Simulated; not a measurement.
# Run report: SiO2, single-point calculation

The run: single-point calculation of SiO2 (6 atoms in the cell). Method and program: DFT PBEsol, scalar-relativistic, plane waves, PAW, no spin polarisation.

The structure derives from a Materials Project entry. Figures and captions count atoms from 1; the log counts them from 0 in places.

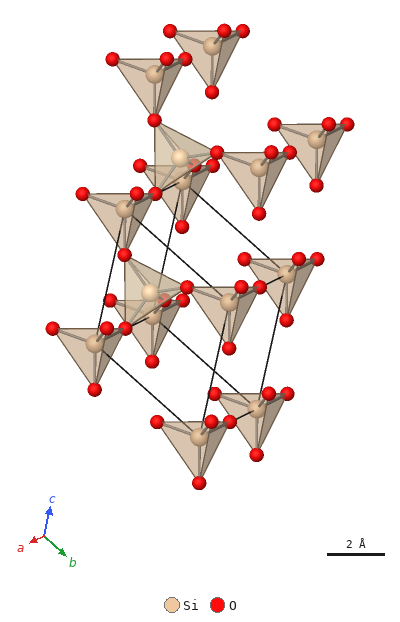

Figure 1. The input geometry (polyhedral view of the cell of the calculation, repeated 1 × 1 × 2, seen slightly off an axis; polyhedra are completed across the faces of the cell). An atom can appear more than once, as a periodic image.

**Input**
```yaml
crystal:
  lattice:
    - [-2.4772904627, 2.4772904627, 3.6556712422]
    - [2.4772904627, -2.4772904627, 3.6556712422]
    - [2.4772904627, 2.4772904627, -3.6556712422]
  atoms:
    - { symbol: Si, position: [0.0, 0.0, 0.0] }
    - { symbol: Si, position: [0.75, 0.25, 0.5] }
    - { symbol: O, position: [0.375, 0.22178613, 0.34678613] }
    - { symbol: O, position: [0.97178613, 0.625, 0.84678613] }
    - { symbol: O, position: [0.77821387, 0.125, 0.15321387] }
    - { symbol: O, position: [0.875, 0.02821387, 0.65321387] }
basis:
  ecutwfc: 420
kpoints:
  mp_grid: { grid: [6, 6, 6] }
hamiltonian:
  xc: pbesol
scf:
  occupations: { method: gaussian, width: 0.1 }
output:
  forces: true
  stress: true
  eigenvalues: true
```

Run on 8 threads of Arm Neoverse V1, 24 GiB of memory available, shared host.

Run as:
```bash
dft run input.yaml --threads 8 --pin off --max-ram 16384MiB --backend cpu --events-out ev --progress --plain --runs-dir out
```

**The program's output**
```
Engine: dft, aarch64-unknown-linux-gnu
Pseudopotentials: kind: paw
Pseudopotential: Si, paw, valence charge 4, recommended cutoff 420 eV (normal), Si.paw
Pseudopotential: O, paw, valence charge 6, recommended cutoff 420 eV (normal), O.paw
Functional definition: PBEsol
  exchange = pbesol_x
  correlation = pbesol_c
Crystal: 6 atoms, lattice volume = 89.739 Å³
Basis set: ecut = 420 eV, 1769 PW (Γ), exchange–correlation on 72×72×72 points (8 copies of the dense FFT grid, shifted against one another)
Bands: 22, of which v1, the nominal top of the filled ones, is band 16 counted from 1 (15 counted from 0)
Symmetry: 8 space group operations
Space group: I-42d (ITA 122), of the structure as read, at distance tolerance 4.5e-5 Å
k-points: 30 of 216 (time reversal used)
Non-local potential: Si, projectors of the file, l = 0: 2, l = 1: 2, l = 2: 2
Non-local potential: O, projectors of the file, l = 0: 2, l = 1: 2, l = 2: 1
PAW form: soft (Blöchl's): semilocal exchange-correlation on the pseudo side does not see the compensation charge
PAW frozen core: Si, regenerated for the run's functional, and the local potential with it (the file was generated under x = pbe(κ = 0.804, μ = 0.2195149727645171), c = pbe(β = 0.06672455060314922))
PAW frozen core: O, regenerated for the run's functional, and the local potential with it (the file was generated under x = pbe(κ = 0.804, μ = 0.2195149727645171), c = pbe(β = 0.06672455060314922))
PAW one-centre angular grid: Si, 110 points (default); XC on 64 Gauss nodes
PAW one-centre angular grid: O, 110 points (default); XC on 64 Gauss nodes
Initial density: superposition of atomic densities (neutral atoms: chi_scale 0, normalization atom), corrected by the library's trained network
Initial wavefunctions: pseudopotential atomic-orbital guess
Functional: x = pbesol(κ = 0.804, μ = 0.12345679012345678), c = pbesol(β = 0.046)
SCF iter   1: F=—  HF=-3493.256117 eV  |F-HF|=—  |Δ(HF+E_count)|=         —  Δρ=1.01e-2  dr2=6.80e-2  ethr=1.77e-3  ⟨swp⟩=6.4  Hψ=3931  notcnv=0
preconditioner: auto → none  [insulator: Δε(μ)=5.774 eV  Ē_g=16.520 eV  σ=0.100 eV  W_gap=1.00  n_scr=14 (ndim 8)  ℏωp=22.2 eV  f_vac=0.253  D(μ)=0.00/eV (n_scr^D=0)  ε∞_Penn≈2.8]
SCF iter   2: F=—  HF=-3493.240875 eV  |F-HF|=—  |Δ(HF+E_count)|=   1.52e-2  Δρ=3.80e-3  dr2=8.11e-3  ethr=2.13e-4  ⟨swp⟩=2.0  Hψ=1408  notcnv=0  defer=49
SCF iter   3: F=—  HF=-3493.238463 eV  |F-HF|=—  |Δ(HF+E_count)|=   2.41e-3  Δρ=4.87e-4  dr2=6.48e-5  ethr=2.53e-5  ⟨swp⟩=2.0  Hψ=971  notcnv=0  defer=19
automatic band count: iteration 3 solves 21 bands in place of 22: the levels show a gap, and the empty bands left out lie too high to hold charge; the band table lists the bands solved (type scf.n_extra_bands for more)
SCF iter   4: F=—  HF=-3493.238776 eV  |F-HF|=—  |Δ(HF+E_count)|=   3.12e-4  Δρ=8.48e-5  dr2=4.19e-6  ethr=2.03e-7  ⟨swp⟩=2.0  Hψ=1091  notcnv=0  defer=19
SCF iter   5: F=—  HF=-3493.238776 eV  |F-HF|=—  |Δ(HF+E_count)|=   2.78e-7  Δρ=2.55e-5  dr2=2.94e-7  ethr=1.31e-8  ⟨swp⟩=2.2  Hψ=1093  notcnv=0  defer=19
SCF iter   6: F=-3493.238776 eV  HF=-3493.238776 eV  |F-HF|=4.65e-10  |Δ(HF+E_count)|=   9.23e-9  Δρ=1.73e-6  dr2=1.76e-9  ethr=3.13e-10  ⟨swp⟩=8.5  Hψ=3040  notcnv=0
SCF 1 converged in 6 iterations: F = -3493.238776 eV  dr2 = 1.76e-9
  greatest PAW one-centre occupation: 0.861 electrons in one spin orbital (limit 2), on the O atom at site 5 (counted from 0), in its partial waves of l = 0
SCF converged after 6 iterations
Free energy (F): -3493.238776 eV
Harris-Foulkes:  -3493.238776 eV  (|F-HF|=4.65e-10)
Internal energy: -3493.238776 eV  (E = F + TS)
E sigma→0 (E₀):  -3493.238776 eV
Fermi energy:    3.658246 eV
--- Per-component energies (eV) ---
  E_band       = -191.027001
  E_kinetic    = 803.308887
  E_local      = -2343.102208  (includes V_loc(G=0)·N_el)
  E_nonlocal   = 242.542930
  E_hartree    = 865.258648
  E_xc         = -403.298870
  E_vxc        = -470.863474  (∫ρ·V_xc dr)
  E_paw        = -1612.155811  (= ΣΔE_a)
  E_vpaw       = -153.440737  (= ΣTr[D̂ρ^β])
  E_aug_tail   = 0.010461  (compensation charges beyond the density's cutoff)
  E_ewald      = -1046.007085
  E_core_change = 0.204273  (= ΣΔE_core)
  E_smearing   = -0.000000  (= −TS)
  E_closure    = 0.000000  (closes the sum)
  Σ components = -3493.238776   (vs F -3493.238776, Δ=0.00e0)
--- Forces (eV/Å), atoms counted from 1 ---
  atom   1  Si     0.00000000    -0.00000000    -0.00000000
  atom   2  Si     0.00000000     0.00000000    -0.00000000
  atom   3  O      0.14615842     0.00000000     0.00000000
  atom   4  O     -0.00000000     0.14615842     0.00000000
  atom   5  O     -0.00000000    -0.14615842     0.00000000
  atom   6  O     -0.14615842    -0.00000000     0.00000000
  max |Σ_I F_I| component: 2.78e-17 eV/Å
--- Stress (GPa, compression-positive) ---
        2.255231       0.000000      -0.000000
       -0.000000       2.255231       0.000000
        0.000000       0.000000       2.129924
  P = ⅓ Tr σ = 2.2135 GPa (22.135 kbar)
--- Band table (eV; the first three rows and the last of 30) ---
  k-point 0: bands = ["-18.4338", "-16.3199", "-16.3199", "-16.2595", "-8.5347", "-4.8275", "-4.8275", "-4.5579", "-1.8507", "-1.4176", "-0.8973", "-0.8973", "-0.8416", "0.0169", "0.7112", "0.7112", "6.6041", "9.4386", "11.2449", "11.2449", "11.4176"]
  k-point 1: bands = ["-18.3200", "-16.5059", "-16.3268", "-16.2738", "-8.2482", "-5.0619", "-4.6890", "-4.4201", "-1.9253", "-1.3239", "-1.2089", "-0.9486", "-0.9118", "0.0575", "0.6285", "0.6323", "7.1788", "9.7763", "10.5971", "11.0480", "12.1133"]
  k-point 2: bands = ["-17.9953", "-16.9651", "-16.3372", "-16.3064", "-7.5036", "-5.6614", "-4.3664", "-4.2014", "-2.0693", "-1.6897", "-1.2658", "-1.2475", "-0.7372", "0.0308", "0.4417", "0.4736", "8.5219", "10.2813", "10.4099", "10.9271", "12.0966"]
  k-point 29: bands = ["-17.5020", "-17.5020", "-16.3548", "-16.3548", "-6.3668", "-6.3668", "-4.2339", "-4.2339", "-1.8069", "-1.8069", "-1.4010", "-1.4010", "-0.7761", "-0.7761", "0.3882", "0.3882", "9.5950", "9.5950", "10.9079", "10.9079", "12.3866"]
```

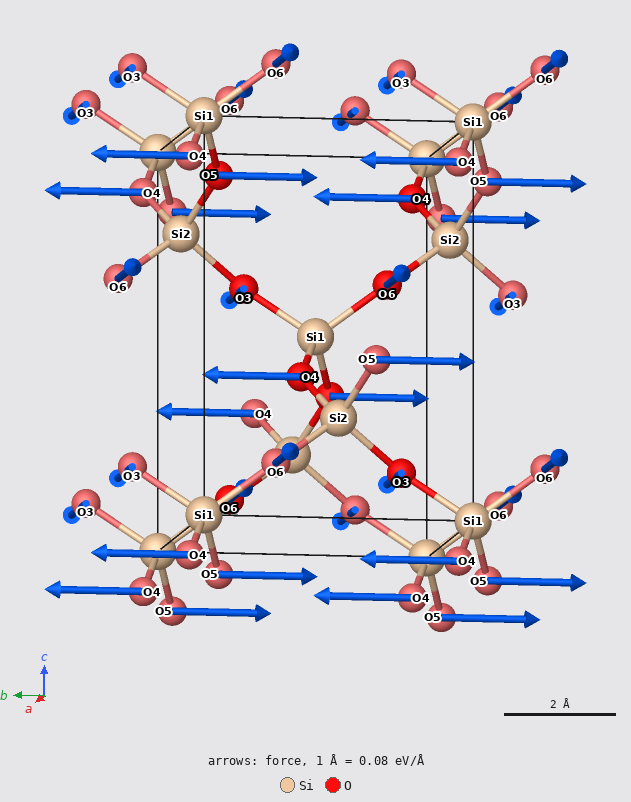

Figure 2. Forces on the atoms as blue arrows (ball-and-stick view of the cell 2 times as large as that of the calculation, set on its symmetry axes, seen at an oblique angle; neighbours outside the cell are drawn fainter; atoms are numbered from 1 in the order of the input). The largest act on all 4 O atoms (0.15 eV/Å). The geometry is not a stationary point of this energy.

**Key numbers**

| quantity | value |
| --- | --- |
| outcome | converged |
| space group (tolerance 0.01 Å) | I-42d (122) |
| electrons treated | 32 |
| free energy | −3493.2388 eV |
| Fermi energy | 3.658 eV |
| gap on the k-point mesh | 5.89 eV |
| pressure | 2.21 GPa |
| largest force (length of the vector) | 0.146 eV/Å |
| wall time | 0.95 s (CPU time 6 s) |
| peak memory | 0.39 GiB |
